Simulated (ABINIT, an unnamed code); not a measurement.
# Ba2H6Ru (Fm-3m): Bethe-Salpeter spectra with ABINIT, part 2 of 2

Wanted: excitons and ε₂ of Ba2H6Ru (Fm-3m), with cost.

ABINIT 10.8.3 and the unnamed code; LDA and many-body steps on it, plane waves. Known limits of the many-body steps: not at the basis limit; no spin polarisation; d states lean on the start; no spin-orbit coupling; coarse k mesh; bindings not settled in the k mesh.

So far. Step 5 (Excitons): The lowest state lies at 1.741 eV, 1.009 eV under the direct gap. Step 6 (Triplet (no exchange term)): The lowest triplet lies at 1.716 eV; without spin-orbit coupling triplets are dark, so no spectrum is read.

## (7) Beyond Tamm-Dancoff

Level of this step: Bethe-Salpeter equation on LDA with a scissors shift, plane waves, norm-conserving pseudopotentials (ABINIT).

The input, run.abi:

```
acell 3*1.0 Angstrom
rprim 
  -0.000000000000 4.033653720000 4.033653720000
  4.033653720000 -0.000000000000 4.033653720000
  4.033653720000 4.033653720000 -0.000000000000
ntypat 3
znucl 56 1 44
natom 9
typat 1 1 2 2 2 2 2 2 3
xred 
  0.750000000000 0.750000000000 0.750000000000
  0.250000000000 0.250000000000 0.250000000000
  0.785767060000 0.785767060000 0.214232940000
  0.214232940000 0.785767060000 0.214232940000
  0.785767060000 0.214232940000 0.214232940000
  0.214232940000 0.214232940000 0.785767060000
  0.785767060000 0.214232940000 0.785767060000
  0.214232940000 0.785767060000 0.785767060000
  0.000000000000 0.000000000000 0.000000000000
pp_dirpath "pseudos"
pseudos "Ba.upf, H.upf, Ru.upf"
ecut 40
ngkpt 2 2 2
nshiftk 1
shiftk 0 0 0
kptopt 1
chksymbreak 0
istwfk *1
occopt 1
irdwfk 1
optdriver 99
bs_calctype 1
mbpt_sciss 0.842 eV
bs_loband 16
nband 27
bs_exchange_term 1
bs_coulomb_term 11
bs_coupling 1
bs_algorithm 1
bs_freq_mesh 0 7 0.05 eV
zcut 0.15 eV
ecuteps 3.6
ecutwfn 20
inclvkb 2
irdscr 1
indata_prefix "in"
outdata_prefix "out"
tmpdata_prefix "tmp"
```

Launch:

```bash
OMP_NUM_THREADS=1 mpirun -n 4 abinit run.abi > log
```

Numbers of over 12 decimals in the logs are rounded to 6 here.

The program printed:

```text
.Version 10.8.3 of ABINIT. v10.8.2 released Aug 2026.

 Symmetries : space group Fm -3 m (#225); Bravais cF (face-center cubic)
[... echo of the input left out ...]
== DATASET  1 ==================================================================
-   mpi_nproc: 4, omp_nthreads: 1 (-1 if OMP is not activated)

--- !DatasetInfo
iteration_state: {dtset: 1, }
dimensions: {natom: 9, nkpt: 3, mband: 27, nsppol: 1, nspinor: 1, nspden: 1, mpw: 3812, }
cutoff_energies: {ecut:  20.0, pawecutdg:  -1.0, }
electrons: {nelect:   4.20000000E+01, charge:   0.00000000E+00, occopt:   1.00000000E+00, tsmear:   1.00000000E-02, }

 Exciton: Calculation of dielectric properties by solving the Bethe-Salpeter equation
 in frequency domain and reciprocal space on a transitions basis set.
 Based on a program developed by L. Reining, V. Olevano, F. Sottile,
 S. Albrecht, and G. Onida. Incorporated in ABINIT by M. Giantomassi.

.Using double precision arithmetic ; gwpc =  8

[... cell and pseudopotentials left out ...]
--------------------------------------------------------------------------------

 ==== K-mesh for the wavefunctions ====
 Number of points in the irreducible wedge :     3
[... list of points left out ...]
 Together with 48 symmetry operations and time-reversal symmetry
 yields     8 points in the full Brillouin Zone.

 ==== Q-mesh for the screening function ====
 Number of points in the irreducible wedge :     3
[... list of points left out ...]
 Together with 48 symmetry operations and time-reversal symmetry
 yields     8 points in the full Brillouin Zone.

 vcoul_init : cutoff-mode = AUXILIARY_FUNCTION
 q-points for optical limit:   1
     1)      0.000010    0.000020    0.000030
 setmesh: FFT mesh size selected  =    32x   32x   32
[...]
q = (  0.000000  0.000000  1.400835) [r.l.u.]
 q = (  0.000000  1.213159  1.213159) [r.l.u.]
 q = (  1.213159  0.000000  1.213159) [r.l.u.]
 q = (  1.213159  1.213159  0.000000) [r.l.u.]
 Number of electrons calculated from density =   41.9919; Expected =   42.0000
 average of density, n =  0.047407
 r_s =    1.7140
 omega_plasma =   21.0028 [eV]

. Writing resonant excitonic Hamiltonian on file out_BSR; file size=   0.00 [Gb].
. Writing coupling excitonic Hamiltonian on file out_BSC; file size=   0.00 [Gb].
. Direct diagonalization of the full excitonic Hamiltonian, Matrix size= 576
. Using LAPACK sequential version to solve FHv = ev with H positive definite.
 First excitonic eigenvalue:    1.74 [eV].
 Last  excitonic eigenvalue:    9.60 [eV].

 GW  direct gap       2.75  0.00 [eV]
 EXC direct gap       1.74  0.00 [eV]
 EXC binding energy   1.01  0.00 [eV]

 Excitonic eigenvalues up to the GW energy gap [eV]
289 (  1.74  0.00)
290 (  1.82  0.00)
291 (  1.82  0.00)
[...]
308 (  2.74  0.00)
309 (  2.74  0.00)

 Macroscopic dielectric function:
 omega [eV] <KS_RPA_nlf>  <GW_RPA_nlf>  <BSE>
   0.0000   3.4950   0.0000   3.0836   0.0000   3.1399  -0.0000
   0.0500   3.4954   0.0023   3.0838   0.0012   3.1402   0.0017
   0.1000   3.4965   0.0046   3.0844   0.0025   3.1410   0.0035
[...]
0.4000   3.5198   0.0190   3.0969   0.0101   3.1586   0.0143
   0.4500   3.5265   0.0215   3.1004   0.0114   3.1636   0.0162

 Writing KS-RPA macroscopic dielectric function without local fields to file: out_RPA_NLF_MDF
 Writing GW-RPA macroscopic dielectric function without local fields to file: out_GW_NLF_MDF
 Writing EXC Macroscopic dielectric function to file: out_EXC_MDF

== END DATASET(S) ==============================================================
================================================================================

 -outvars: echo values of variables after computation  --------
           etotal      0.0000000000E+00
            nband          27
             nkpt           3
          spgroup         225
 [... the other variables as echoed above ...]

 Calculation completed.
```

This step gave:

```
direct gap of the transition levels              : 2.750 eV
transitions in the window                        : 288
lowest state                                     : 1.74 eV
binding of the lowest state below the direct gap : 1.010 eV
Coulomb term of one mesh cell                    : 0.8645 eV
```

The binding is 1.2 times the screened Coulomb term of one mesh cell (0.86 eV), so it is not shown settled.

The lowest state lies at 1.740 eV, 1.010 eV under the direct gap.

The ε₂ has structure finer than the step of the table below, so its rows give means over 0.5 eV, whole bins alone (the curve runs from 0 to 6.95 eV). Peaks (eV: height): BSE 3.10: 3.50, 4.65: 10.0, 6.25: 4.87; no electron-hole interaction 3.80: 4.04, 5.30: 10.8; Kohn-Sham, no shift 2.95: 4.00, 4.45: 10.8, 6.35: 5.64.

Mean over the three Cartesian directions of q; broadening 0.15 eV; transition window only. Limits: finite bands, cutoff and mesh; no spin polarisation; d states lean on the start; no spin-orbit coupling; coarse k mesh; exciton not shown settled in the k mesh. Table of ε₂ by photon energy; means over each step:

| photon energy (eV) | BSE | no electron-hole interaction | Kohn-Sham, no shift |
| --- | --- | --- | --- |
| 0.5 | 0.0183 | 0.0128 | 0.0244 |
| 1.0 | 0.0414 | 0.0277 | 0.0563 |
| 1.5 | 0.0794 | 0.0481 | 0.114 |
| 2.0 | 0.175 | 0.0815 | 0.295 |
| 2.5 | 0.848 | 0.155 | 1.54 |
| 3.0 | 2.30 | 0.499 | 2.72 |
| 3.5 | 1.18 | 2.10 | 1.66 |
| 4.0 | 1.82 | 2.27 | 2.92 |
| 4.5 | 6.87 | 2.06 | 8.61 |
| 5.0 | 6.64 | 4.48 | 5.06 |
| 5.5 | 1.46 | 8.80 | 1.62 |
| 6.0 | 2.59 | 3.08 | 3.02 |
| 6.5 | 2.95 | 1.72 | 4.25 |

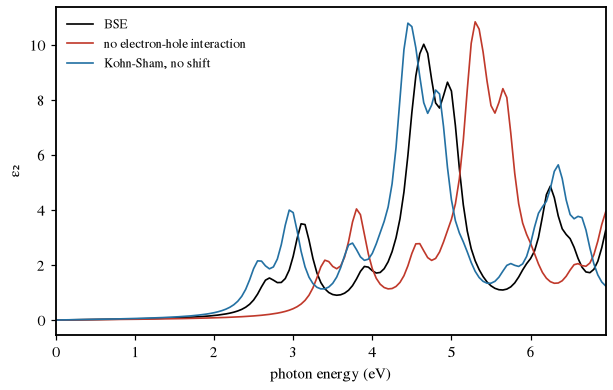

ε₂, plotted against photon energy.

## (8) Dielectric constant by perturbation theory

This step: unnamed code; DFT, LDA, linear response to an electric field, plane waves, PAW.

The response to a uniform field gives ε∞, a yardstick for the screening that GW builds on its mesh.

The input, input.yaml:

```yaml
crystal:
  lattice:
    - [0.0, 4.03365372, 4.03365372]
    - [4.03365372, 0.0, 4.03365372]
    - [4.03365372, 4.03365372, 0.0]
  atoms:
    - { symbol: Ba, position: [0.75, 0.75, 0.75] }
    - { symbol: Ba, position: [0.25, 0.25, 0.25] }
    - { symbol: H, position: [0.78576706, 0.78576706, 0.21423294] }
    - { symbol: H, position: [0.21423294, 0.78576706, 0.21423294] }
    - { symbol: H, position: [0.78576706, 0.21423294, 0.21423294] }
    - { symbol: H, position: [0.21423294, 0.21423294, 0.78576706] }
    - { symbol: H, position: [0.78576706, 0.21423294, 0.78576706] }
    - { symbol: H, position: [0.21423294, 0.78576706, 0.78576706] }
    - { symbol: Ru, position: [0.0, 0.0, 0.0] }
kpoints:
  mp_grid: { grid: [6, 6, 6] }
hamiltonian:
  xc: lda
scf:
  occupations: { method: fixed }
dielectric: {}
```

Launch:

```bash
dft run input.yaml --threads 4 --pin off --max-ram 5529MiB --backend cpu --events-out ev --progress --plain --runs-dir out
```

The program printed:

```text
Engine: dft, aarch64-unknown-linux-gnu
Pseudopotentials: kind: paw
Pseudopotential: Ba, paw, valence charge 10, recommended cutoff 420 eV (normal), Ba.paw
Pseudopotential: H, paw, valence charge 1, recommended cutoff 420 eV (normal), H.paw
Pseudopotential: Ru, paw, valence charge 16, recommended cutoff 420 eV (normal), Ru.paw
Functional definition: SPW92
  exchange = slater_x
  correlation = pw_c
[...]
site 5:
[...]
site 6:
[...]
site 7:
[...]
-0.00000    0.00000   -0.10082
    site 8:
        -2.54727   -0.00000   -0.00000
         0.00000   -2.54727   -0.00000
         0.00000   -0.00000   -2.54727
  Z* charge neutrality: 3.790e-4 e pre-enforcement
  solved inside a basis spanned on kpoints, on 6×6×6 k-points, its susceptibility summed on 10×10×10: ε∞ is read to err by 1.3e-2, Z* by 1.8e-2 e (field_mesh: kpoints solves on kpoints); Z* is corrected for what the basis lacks
[key lines of the parts left out:]
SCF converged after 10 iterations
Free energy (F): -17416.506745 eV
Fermi energy:    6.665293 eV
```

The job ended after 55 s (4 threads; peak memory 0.83 GiB).

The field response gives a mean ε∞ of 4.60, which the model screening below takes as its input.

## (9) Model screening

This step: ABINIT 10.8.3; Bethe-Salpeter equation on LDA with a scissors shift, plane waves, norm-conserving pseudopotentials.

run.abi, as its differences from that of step 7:

```diff
@@ -33,9 +33,9 @@
 mbpt_sciss 0.842 eV
-bs_loband 16
-nband 27
+bs_loband 13
+nband 30
 bs_exchange_term 1
-bs_coulomb_term 11
-bs_coupling 1
-bs_algorithm 1
-bs_freq_mesh 0 7 0.05 eV
+bs_coulomb_term 21
+bs_coupling 0
+bs_algorithm 2
+bs_freq_mesh 0 9 0.05 eV
 zcut 0.15 eV
@@ -44,3 +44,6 @@
 inclvkb 2
-irdscr 1
+mdf_epsinf 4.6
+irdden 1
+bs_haydock_niter 300
+bs_haydock_tol -0.02 0
 indata_prefix "in"
```

Launch:

```bash
OMP_NUM_THREADS=1 mpirun -n 4 abinit run.abi > log
```

The program printed:

```text
.Version 10.8.3 of ABINIT. v10.8.2 released Aug 2026.

 Symmetries : space group Fm -3 m (#225); Bravais cF (face-center cubic)
[... echo of the input left out ...]
== DATASET  1 ==================================================================
-   mpi_nproc: 4, omp_nthreads: 1 (-1 if OMP is not activated)

--- !DatasetInfo
iteration_state: {dtset: 1, }
dimensions: {natom: 9, nkpt: 3, mband: 30, nsppol: 1, nspinor: 1, nspden: 1, mpw: 3812, }
cutoff_energies: {ecut:  20.0, pawecutdg:  -1.0, }
[...]
0.0500   4.4375   0.0026   3.9244   0.0015   4.2891   0.0022
   0.1000   4.4388   0.0052   3.9251   0.0029   4.2902   0.0044
[...]
0.4000   4.4650   0.0214   3.9397   0.0118   4.3120   0.0178
   0.4500   4.4725   0.0242   3.9439   0.0133   4.3183   0.0201

== END DATASET(S) ==============================================================
================================================================================

 -outvars: echo values of variables after computation  --------
           etotal      0.0000000000E+00
            nband          30
             nkpt           3
          spgroup         225
 [... the other variables as echoed above ...]

 Calculation completed.
```

This step gave:

```yaml
direct_gap_of_the_transition_levels: 2.750 eV
transitions_in_the_window: 648
coulomb_term_of_one_mesh_cell: 0.8746 eV
```

The ε₂ has structure finer than the step of the table below, so its rows give means over 0.5 eV, whole bins alone (the curve runs from 0 to 9 eV). Peaks (eV: height): BSE 3.10: 3.87, 4.65: 10.7, 4.95: 10.4, 6.45: 10.3; no electron-hole interaction 3.80: 4.07, 5.30: 10.9, 7.25: 11.6; Kohn-Sham, no shift 2.95: 4.02, 4.45: 10.9, 6.40: 11.6.

Mean over the three Cartesian directions of q; broadening 0.15 eV; transition window only. Limits: finite bands, cutoff and mesh; no spin polarisation; d states lean on the start; no spin-orbit coupling; coarse k mesh; exciton not shown settled in the k mesh. ε₂ against photon energy; means over each step:

| photon energy (eV) | BSE | no electron-hole interaction | Kohn-Sham, no shift |
| --- | --- | --- | --- |
| 0.5 | 0.0227 | 0.0149 | 0.0274 |
| 1.0 | 0.0506 | 0.0321 | 0.0625 |
| 1.5 | 0.0945 | 0.0549 | 0.123 |
| 2.0 | 0.198 | 0.0911 | 0.309 |
| 2.5 | 0.888 | 0.168 | 1.55 |
| 3.0 | 2.55 | 0.517 | 2.74 |
| 3.5 | 1.25 | 2.13 | 1.70 |
| 4.0 | 1.88 | 2.31 | 2.97 |
| 4.5 | 7.22 | 2.10 | 8.70 |
| 5.0 | 7.74 | 4.55 | 5.22 |
| 5.5 | 2.15 | 8.90 | 2.06 |
| 6.0 | 5.57 | 3.28 | 4.77 |
| 6.5 | 9.16 | 2.48 | 10.4 |
| 7.0 | 6.58 | 6.95 | 5.09 |
| 7.5 | 3.79 | 9.22 | 4.46 |
| 8.0 | 2.89 | 4.52 | 2.46 |
| 8.5 | 1.38 | 4.35 | 1.01 |

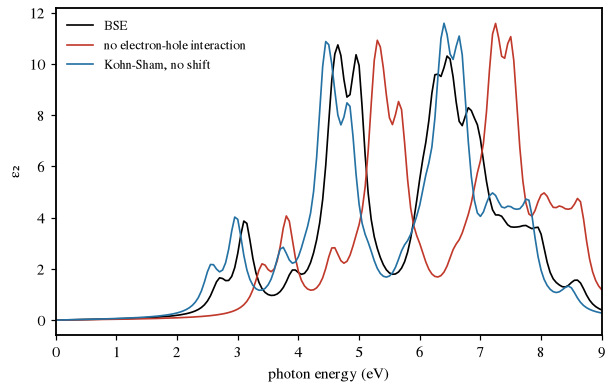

ε₂ against photon energy.

## (10) Two recursion steps

run.abi, as its differences from that of step 9:

```diff
@@ -33,9 +33,9 @@
 mbpt_sciss 0.842 eV
-bs_loband 13
-nband 30
+bs_loband 17
+nband 24
 bs_exchange_term 1
-bs_coulomb_term 21
+bs_coulomb_term 11
 bs_coupling 0
 bs_algorithm 2
-bs_freq_mesh 0 9 0.05 eV
+bs_freq_mesh 0 6 0.05 eV
 zcut 0.15 eV
@@ -44,6 +44,4 @@
 inclvkb 2
-mdf_epsinf 4.6
-irdden 1
-bs_haydock_niter 300
-bs_haydock_tol -0.02 0
+irdscr 1
+bs_haydock_niter 2
 indata_prefix "in"
```

The program printed:

```text
.Version 10.8.3 of ABINIT. v10.8.2 released Aug 2026.

 Symmetries : space group Fm -3 m (#225); Bravais cF (face-center cubic)
[... echo of the input left out ...]
== DATASET  1 ==================================================================
-   mpi_nproc: 4, omp_nthreads: 1 (-1 if OMP is not activated)

--- !DatasetInfo
iteration_state: {dtset: 1, }
dimensions: {natom: 9, nkpt: 3, mband: 24, nsppol: 1, nspinor: 1, nspden: 1, mpw: 3812, }
cutoff_energies: {ecut:  20.0, pawecutdg:  -1.0, }
electrons: {nelect:   4.20000000E+01, charge:   0.00000000E+00, occopt:   1.00000000E+00, tsmear:   1.00000000E-02, }

 Exciton: Calculation of dielectric properties by solving the Bethe-Salpeter equation
 in frequency domain and reciprocal space on a transitions basis set.
 Based on a program developed by L. Reining, V. Olevano, F. Sottile,
 S. Albrecht, and G. Onida. Incorporated in ABINIT by M. Giantomassi.

.Using double precision arithmetic ; gwpc =  8

[... cell and pseudopotentials left out ...]
--------------------------------------------------------------------------------

 ==== K-mesh for the wavefunctions ====
 Number of points in the irreducible wedge :     3
[... list of points left out ...]
 Together with 48 symmetry operations and time-reversal symmetry
 yields     8 points in the full Brillouin Zone.

 ==== Q-mesh for the screening function ====
 Number of points in the irreducible wedge :     3
[... list of points left out ...]
 Together with 48 symmetry operations and time-reversal symmetry
 yields     8 points in the full Brillouin Zone.

 vcoul_init : cutoff-mode = AUXILIARY_FUNCTION
 q-points for optical limit:   1
     1)      0.000010    0.000020    0.000030
 setmesh: FFT mesh size selected  =    32x   32x   32
[...]
q = (  1.400835  0.000000  0.000000) [r.l.u.]
 q = (  0.000000  1.400835  0.000000) [r.l.u.]
 q = (  0.000000  0.000000  1.400835) [r.l.u.]
 q = (  0.000000  1.213159  1.213159) [r.l.u.]
 q = (  1.213159  0.000000  1.213159) [r.l.u.]
 q = (  1.213159  1.213159  0.000000) [r.l.u.]
 Number of electrons calculated from density =   41.9919; Expected =   42.0000
 average of density, n =  0.047407
 r_s =    1.7140
 omega_plasma =   21.0028 [eV]

. Writing resonant excitonic Hamiltonian on file out_BSR; file size=   0.00 [Gb].
 Writing KS-RPA macroscopic dielectric function without local fields to file: out_RPA_NLF_MDF
 Writing GW-RPA macroscopic dielectric function without local fields to file: out_GW_NLF_MDF
 WARNING: Haydock algorithm did not converge within   2.00E-02 after 2 iterations.
 WARNING: Haydock algorithm did not converge within   2.00E-02 after 2 iterations.
 WARNING: Haydock algorithm did not converge within   2.00E-02 after 2 iterations.
 WARNING: Haydock algorithm did not converge within   2.00E-02 after 2 iterations.
 WARNING: Haydock algorithm did not converge within   2.00E-02 after 2 iterations.
 WARNING: Haydock algorithm did not converge within   2.00E-02 after 2 iterations.
 Writing EXC Macroscopic dielectric function to file: out_EXC_MDF

 Macroscopic dielectric function:
 omega [eV] <KS_RPA_nlf>  <GW_RPA_nlf>  <BSE>
   0.0000   2.4094   0.0000   2.1510   0.0000   1.8330   0.0000
   0.0500   2.4097   0.0017   2.1512   0.0008   1.8327  -0.0015
   0.1000   2.4105   0.0033   2.1516   0.0017   1.8320  -0.0030
[...]
0.4000   2.4272   0.0137   2.1600   0.0069   1.8166  -0.0132
   0.4500   2.4321   0.0156   2.1625   0.0078   1.8120  -0.0153

== END DATASET(S) ==============================================================
================================================================================

 -outvars: echo values of variables after computation  --------
           etotal      0.0000000000E+00
            nband          24
             nkpt           3
          spgroup         225
 [... the other variables as echoed above ...]

 Calculation completed.
```

The run ended normally, though the input holds a fault or crude settings.

The fault put into this input: two recursion steps.

## (11) The runs together

| run | mesh | transitions | broadening (eV) | direct gap (eV) | lowest state (eV) | binding (eV) | mesh cell's term (eV) | tallest peak (eV) | height |
| --- | --- | --- | --- | --- | --- | --- | --- | --- | --- |
| excitons | 2×2×2 | 648 | 0.15 | 2.750 | 1.741 | 1.009 | 0.864 | 4.65 | 11.2 |
| triplet (no exchange term) | 2×2×2 | 288 | 0.15 | 2.750 | 1.716 | 1.033 | 0.864 | - | - |
| beyond Tamm-Dancoff | 2×2×2 | 288 | 0.15 | 2.750 | 1.740 | 1.010 | 0.864 | 4.65 | 10.0 |
| model screening | 2×2×2 | 648 | 0.15 | 2.750 | - | - | 0.875 | 4.65 | 10.7 |

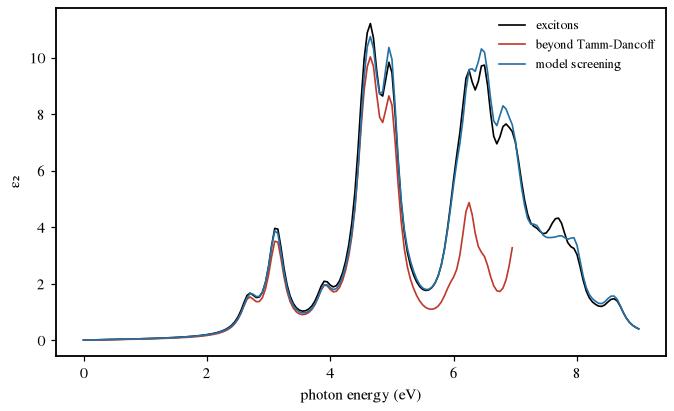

The spectra of the runs.

## (12) Outcome

```
excitons                   : lowest state 1.741 eV (not settled in the k mesh)
triplet (no exchange term) : lowest state 1.716 eV (not settled in the k mesh)
beyond Tamm-Dancoff        : lowest state 1.740 eV (not settled in the k mesh)
model screening            : tallest peak 4.7 eV
```

**Reading.** On the 2×2×2 mesh the lowest exciton lies at 1.741 eV, 1.009 eV below the direct gap; one cell of the mesh carries a screened Coulomb term of 0.86 eV, so this binding is not shown settled. That state is dark or weak; the first strong one lies at 2.660 eV. Bindings below are those of the lowest state. Triplet (no exchange term), against «excitons (2×2×2)»: the lowest state moves by −0.024 eV (keys changed: bs_loband, nband, bs_exchange_term and bs_freq_mesh). Triplets are dark. Beyond Tamm-Dancoff, against «excitons (2×2×2)»: the lowest state stays within 0.01 eV (keys changed: bs_loband, nband, bs_coupling and bs_freq_mesh). Model screening, against «excitons (2×2×2)»: the tallest peak stays (keys changed: bs_coulomb_term, bs_algorithm, irdscr, mdf_epsinf, irdden, bs_haydock_niter and bs_haydock_tol). For «beyond Tamm-Dancoff» the program prints the energy to 0.01 eV alone, so further digits and smaller shifts mean nothing. A rigid shift treats all transitions alike. In the G0W0 table the openings from the upper filled bands to the empty bands at the same k run from +0.80 to +1.07 eV (median +1.07), where the shift is +0.84 eV, so peaks stand off by such differences. Lines within a few meV of each other can be one level split by numerical noise, or distinct levels. Screening is static and electronic alone, and only transitions inside the band window count. The 2×2×2 mesh is coarse for this cell, which bears on the long-range parts of exchange and screening. The runs have no spin polarisation. For a closed low-spin shell that is the natural state; where a d or f shell is open it is a constraint, and the gap is then not the crystal's own. With d states at the gap, one-shot GW leans hard on its start. The many-body steps are scalar-relativistic: spin-orbit coupling is not in them.

[Paths, hosts, dates, memory and timing lines, banners, echoed tables and standing remarks are left out of the program output.]

[Logs are printed without paths, hosts, clocks, repeated set-up lines and the standing remarks that a program may print on its own settings, such as how far it seeks lower states.]

[Runs of the session that timed out or met a known fault of the program may be left out.]

[Hosts, paths, dates, database ids (printed as entryN), source tags and the programs' standing remarks are cut or masked in the printed files.]

[G0W0 gaps are taken among the corrected bands and points alone; a level outside them can change the order at an edge.]

[Where the unnamed code stands beside ABINIT at settings called matched, ABINIT's density can come from a denser mesh and the files from another edition; pairs whose starting gaps differed by over 0.03 eV were left out, so agreement reads better than it is.]
